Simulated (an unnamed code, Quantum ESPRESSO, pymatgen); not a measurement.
# PbO2 (Plattnerite): is the PBE cell converged?, part 2 of 2

The experiment: a structure determination of PbO2 (Plattnerite) (doi:10.1107/S0567740880008813, 1980; from the Crystallography Open Database) gives coordinates of symmetry P4_2/mnm and, in the standard setting, a = 4.9578 Å, c = 3.3878 Å; the temperature isn't stated. Of 2 other database entries left by a screen for date, conditions and known doubts (one for each paper, copies merged, outliers from papers on other subjects dropped), 2 agree within 0.3 % on the edges; their volumes differ by -0.1 to 0.0 %. The database also has entries of this formula in Pnma, Fm-3m and Pbcn, which weren't examined. The calculations give a static lattice, without the thermal and zero-point expansion that the measured cell holds, so a cell somewhat smaller than measured can be the better one. Before PBE is judged against this, how far do numerical settings and the program move its result?

Plane-wave DFT relaxations.

So far. Step 4 (PBE, cutoff 600 eV): PBE, cutoff 600 eV: volume error +6.8 %, against +6.8 % for PBE; the edges move by 0.01 % at most. Step 5 (PBE, k-mesh 8×8×10): PBE, k-mesh 8×8×10: volume error +6.8 %, against +6.8 % for PBE; the edges move by 0.05 % at most.

**6. PBE, norm-conserving**

Level of this step: DFT, PBE, plane waves, norm-conserving default files, scalar-relativistic, no spin, cell and ions relaxed at zero pressure, no thermal or zero-point expansion (unnamed code).

Norm-conserving potentials replace PAW as a check on the core treatment; they need a much higher cutoff.

input.yaml reads:

```yaml
crystal:
  lattice:
    - [4.9577, 0.0, 0.0]
    - [0.0, 4.9577, 0.0]
    - [0.0, 0.0, 3.3879]
  atoms:
    - { symbol: Pb, position: [0.0, 0.0, 0.0] }
    - { symbol: Pb, position: [0.5, 0.5, 0.5] }
    - { symbol: O, position: [0.3072, 0.3072, 0.0] }
    - { symbol: O, position: [0.1928, 0.8072, 0.5] }
    - { symbol: O, position: [0.6928, 0.6928, 0.0] }
    - { symbol: O, position: [0.8072, 0.1928, 0.5] }
kpoints:
  mp_grid: { grid: [6, 6, 8] }
scf:
  occupations: { method: fermi_dirac, width: 0.05 }
hamiltonian:
  xc: pbe
  pseudopotentials: { kind: nc }
relax:
  f_tol: 0.01
  max_steps: 60
  cell: { stress_tol: 0.02 }
output:
  forces: true
  stress: true
```

Run with:

```
$ dft run input.yaml --threads 4 --pin off --max-ram 10240MiB --backend cpu --events-out ev --progress --plain --runs-dir out
```

Numbers of over 12 decimals in the logs are rounded to 6 here.

The program printed:

```text
[...]
Crystal: 6 atoms, lattice volume = 83.270 Å³
Basis set: ecut = 1240 eV, 8299 PW (Γ), exchange–correlation on 120×120×80 points (8 copies of the dense FFT grid, shifted against one another)
Bands: 32, of which v1, the nominal top of the filled ones, is band 26 counted from 1 (25 counted from 0)
Symmetry: 16 space group operations
[...]
k-points: 50 of 288
[...]
cell:  # Å, volume = 88.9415 Å³
    - [5.081322, 0, 0.0]
    - [0, 5.081322, 0.0]
    - [0.0, 0.0, 3.444696]
  atoms:
    - { symbol: Pb, position: [0, 0, 0.0] }
    - { symbol: Pb, position: [0.5, 0.5, 0.5] }
    - { symbol: O, position: [0.307971, 0.307971, 0.0] }
    - { symbol: O, position: [0.192029, 0.807971, 0.5] }
    - { symbol: O, position: [0.692029, 0.692029, 0.0] }
    - { symbol: O, position: [0.807971, 0.192029, 0.5] }
[key lines of the parts left out:]
SCF converged after 7 iterations
Free energy (F): -6361.223871 eV
Fermi energy:    7.620948 eV
P = ⅓ Tr σ = 0.0068 GPa (0.068 kbar)
```

Run time: 2 min. Hardware: 4 threads of Arm Neoverse V1, shared host; peak memory 0.93 GiB; 8 min of CPU time.

Conventional cell: a = 5.0813 Å (+2.49 %), c = 3.4447 Å (+1.68 %); volume 14.824 Å³ an atom.

PBE, norm-conserving: volume error +6.8 %, against +6.8 % for PBE; the edges move by 0.06 % at most.

**7. PBE (QE, GBRV)**

PBE is run once more in Quantum ESPRESSO, as an independent check.

pw.in reads:

```
&control
  calculation = 'vc-relax'
  pseudo_dir = './'
  outdir = './tmp'
  disk_io = 'none'
  tstress = .true.
  tprnfor = .true.
  forc_conv_thr = 3.89e-04
  etot_conv_thr = 1.0e-4
  nstep = 60
/
&system
  ibrav = 0
  nat = 6
  ntyp = 2
  ecutwfc = 40
  ecutrho = 240
  occupations = 'smearing'
  smearing = 'fd'
  degauss = 0.00367
/
&electrons
  conv_thr = 3.0e-08
  mixing_beta = 0.4
  electron_maxstep = 120
/
&ions
/
&cell
  press_conv_thr = 0.15
/
ATOMIC_SPECIES
  Pb 207.200 pb_pbe_v1.uspp.F.UPF
  O 15.999 o_pbe_v1.2.uspp.F.UPF
CELL_PARAMETERS angstrom
  4.95770000 0.00000000 0.00000000
  0.00000000 4.95770000 0.00000000
  0.00000000 0.00000000 3.38790000
ATOMIC_POSITIONS crystal
  Pb 0.00000000 0.00000000 0.00000000
  Pb 0.50000000 0.50000000 0.50000000
  O 0.30720000 0.30720000 0.00000000
  O 0.19280000 0.80720000 0.50000000
  O 0.69280000 0.69280000 0.00000000
  O 0.80720000 0.19280000 0.50000000
K_POINTS automatic
  6 6 8 0 0 0
```

Run with:

```
$ OMP_NUM_THREADS=1 mpirun -n 4 pw.x -nk 4 -in pw.in > pw.x.log
```

The program printed:

```text
Program PWSCF v.7.5 starts

     This program is part of the open-source Quantum ESPRESSO suite
     for quantum simulation of materials; please cite
         "P. Giannozzi et al., J. Phys.:Condens. Matter 21 395502 (2009);
         "P. Giannozzi et al., J. Phys.:Condens. Matter 29 465901 (2017);
         "P. Giannozzi et al., J. Chem. Phys. 152 154105 (2020);
          URL
     in publications or presentations arising from this work. More details at

[...]
0.00000000   0.00000940   0.00000000            0.00        1.38        0.00
   0.00000000   0.00000000   0.00000620            0.00        0.00        0.91

     Message from routine punch:
     Nothing written, as per user request (disk_io='none')

     [... timings left out ...]
=------------------------------------------------------------------------------=
   JOB DONE.
=------------------------------------------------------------------------------=
[key lines of the parts left out:]
!    total energy              =    -457.28706755 Ry
the Fermi energy is     7.6127 ev
convergence has been achieved in  12 iterations
```

Conventional cell: a = 5.0739 Å (+2.34 %), c = 3.4380 Å (+1.48 %); volume 14.752 Å³ an atom.

PBE (QE, GBRV): volume error +6.3 %, against +6.8 % for PBE; the edges move by 0.17 % at most.

**8. PBE, force threshold 0.5 eV/Å, fixed cell**

The next run changes the settings shown in the input.

Edit input.yaml of step 6 so:

```diff
@@ -16,9 +16,9 @@
   occupations: { method: fermi_dirac, width: 0.05 }
+  max_iter: 80
 hamiltonian:
   xc: pbe
-  pseudopotentials: { kind: nc }
+  pseudopotentials: { kind: paw, paw: { folder: soft_1 } }
 relax:
-  f_tol: 0.01
-  max_steps: 60
-  cell: { stress_tol: 0.02 }
+  f_tol: 0.5
+  max_steps: 30
 output:
```

Run with:

```
$ dft run input.yaml --threads 4 --pin off --max-ram 10240MiB --backend cpu --events-out ev --progress --plain --runs-dir out
```

The program printed:

```text
Warning: output.stress: scf.convergence.dr2_threshold = 1e-7 eV (the SCF's general default) is looser than the 6e-10 eV advised for a printed stress (1e-10 eV for each atom of the cell: 6). What an SCF threshold leaves in a stress goes as its square root, and in the free energy as the threshold itself, and one threshold admits the most on a small cell: [figures from the program's tests cut] Every solve of this run an [...]
[...]
Crystal: 6 atoms, lattice volume = 83.270 Å³
Basis set: ecut = 420 eV, 1623 PW (Γ), exchange–correlation on 72×72×48 points (8 copies of the dense FFT grid, shifted against one another)
Bands: 32, of which v1, the nominal top of the filled ones, is band 26 counted from 1 (25 counted from 0)
Symmetry: 16 space group operations
[...]
k-points: 50 of 288
[...]
SCF iter   1: F=—  HF=-26083.295367 eV  |F-HF|=—  |Δ(HF+E_count)|=         —  Δρ=8.48e-2  dr2=4.93e0  ethr=3.10e-3  ⟨swp⟩=6.4  Hψ=7049  notcnv=0
[...]
SCF iter   6: F=-26082.147206 eV  HF=-26082.147203 eV  |F-HF|=3.07e-6  |Δ(HF+E_count)|=   3.04e-5  Δρ=7.46e-5  dr2=4.78e-6  ethr=7.62e-8  ⟨swp⟩=5.0  Hψ=5744  notcnv=0
SCF 1 converged in 6 iterations: F = -26082.147206 eV  dr2 = 4.78e-6
[...]
relax step   1: F+E_penalty+E_count = -26082.14720615 eV  Δ(F+E_penalty+E_count) = +0.000e0 eV  max|allowed force component| = 4.229e-2 eV/Å  Δτ_max = 0.0000 Å  (6 SCF iters, dr2 threshold 1.00e-4 eV, accepted)
[...]
SCF 2 converged in 5 iterations: F = -26082.147207 eV  dr2 = 7.83e-9
relax step   2: F+E_penalty+E_count = -26082.14720726 eV  Δ(F+E_penalty+E_count) = -1.105e-6 eV  max|allowed force component| = 4.256e-2 eV/Å  Δτ_max = 0.0000 Å  (5 SCF iters, accepted)
SCF converged after 5 iterations
Free energy (F): -26082.147207 eV
[...]
Internal energy: -26082.144403 eV  (E = F + TS)
E sigma→0 (E₀):  -26082.145805 eV
Entropy (-TS):   -0.002805 eV (-0.467 meV/atom)
Fermi energy:    8.394338 eV
[...]
--- Forces (eV/Å), atoms counted from 1 ---
  atom   1  Pb     0.00000000    -0.00000000     0.00000000
  atom   2  Pb     0.00000000     0.00000000     0.00000000
  atom   3  O     -0.04255605    -0.04255605     0.00000000
  atom   4  O      0.04255605    -0.04255605     0.00000000
  atom   5  O      0.04255605     0.04255605     0.00000000
  atom   6  O     -0.04255605     0.04255605     0.00000000
  max |Σ_I F_I| component: 6.94e-18 eV/Å
--- Stress (GPa, compression-positive) ---
        8.336629       0.000000       0.000000
        0.000000       8.336629       0.000000
        0.000000       0.000000      10.300565
  P = ⅓ Tr σ = 8.9913 GPa (89.913 kbar)
--- Relaxed structure (2 steps of the walk, 2 accepted, 0 SCFs on fresh bases) ---
  F+E_penalty+E_count = -26082.14720726 eV   max|allowed force component| = 4.256e-2 eV/Å
  atoms:
    - { symbol: Pb, position: [0.0, 0.0, 0.0] }
    - { symbol: Pb, position: [0.5, 0.5, 0.5] }
    - { symbol: O, position: [0.3072, 0.3072, 0.0] }
    - { symbol: O, position: [0.1928, 0.8072, 0.5] }
    - { symbol: O, position: [0.692800, 0.692800, 0.0] }
    - { symbol: O, position: [0.8072, 0.1928, 0.5] }
```

Run time: 3.8 s. Hardware: 4 threads; peak memory 0.42 GiB.

The run finished. A setting was moved off its sound value on purpose, so it serves as a test and not as the result.

The fault put into the input: cell never relaxed and force threshold far too loose (f_tol = 0.5).

Without the cell block the lattice stays as typed, so agreement with the measurement means nothing. The cure is to free the cell and tighten the force threshold.

**9. Side by side**

```
                 run  Δa (%)  Δc (%)     c/a  ΔV (%)  largest atom shift from the start (Å)  wall time
                 PBE   +2.51   +1.61  0.6773    +6.8                                  0.006       22 s
   PBE, k-mesh 4×4×6   +2.46   +1.61  0.6777    +6.7                                  0.006      9.8 s
  PBE, cutoff 600 eV   +2.52   +1.60  0.6772    +6.8                                  0.006       20 s
  PBE, k-mesh 8×8×10   +2.49   +1.67  0.6778    +6.8                                  0.006       36 s
PBE, norm-conserving   +2.49   +1.68  0.6779    +6.8                                  0.006      2 min
      PBE (QE, GBRV)   +2.34   +1.48  0.6776    +6.3                                  0.005          –
```

The measured c/a is 0.6833. Shifts are changes of fractional coordinates times the final cell. The unnamed code times are on 4 threads of Arm Neoverse V1, shared host.

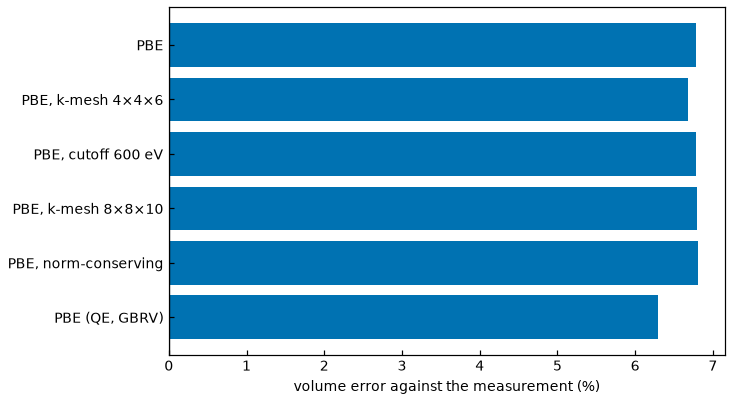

Volume error of each run; bars to the left are cells smaller than measured.

**10. Results**

* measured volume: 13.879 Å³ an atom
* PBE, base settings: 14.820 Å³ an atom (+6.8 %)
* range over the runs of the table: +6.3 to +6.8 %

**Reading.** Among the runs of the table, settings and programs move the PBE volume by 0.5 points at most (PBE (QE, GBRV)) and single edges by 0.17 %, against a volume error of +6.8 % in the base run. A denser mesh and a higher cutoff move no edge by more than 0.06 %. Across programs and their potentials the volume differs by -0.5 points (PBE (QE, GBRV)); their own cutoffs and meshes weren't tested, so this compares set-ups and not programs. Thermal and zero-point motion add to the measured volume, from a few tenths of a percent in stiff or open networks to a few percent in soft salts, soft metals and crystals of the lightest elements. A static lattice lacks it, so the fair target lies below the measured volume, by an amount that wasn't calculated. The base run ends metallic, which semilocal functionals often give for oxides and halides that have a gap; the true state of PbO2 (Plattnerite) wasn't checked here. No run shown here has spin-orbit coupling, which can matter for elements this heavy. The series held 16 more runs that this account leaves out, of which 5 used unsound settings on purpose. Their results may lie outside the ranges given here.

[Logs are printed without paths, hosts, clocks, repeated set-up lines and the standing remarks that a program may print on its own settings, such as how far it seeks lower states.]

[Hosts, paths, dates, database ids (printed as entryN), source tags and the programs' standing remarks are cut or masked in the printed files.]

[Quantum ESPRESSO's closing line is left out.]
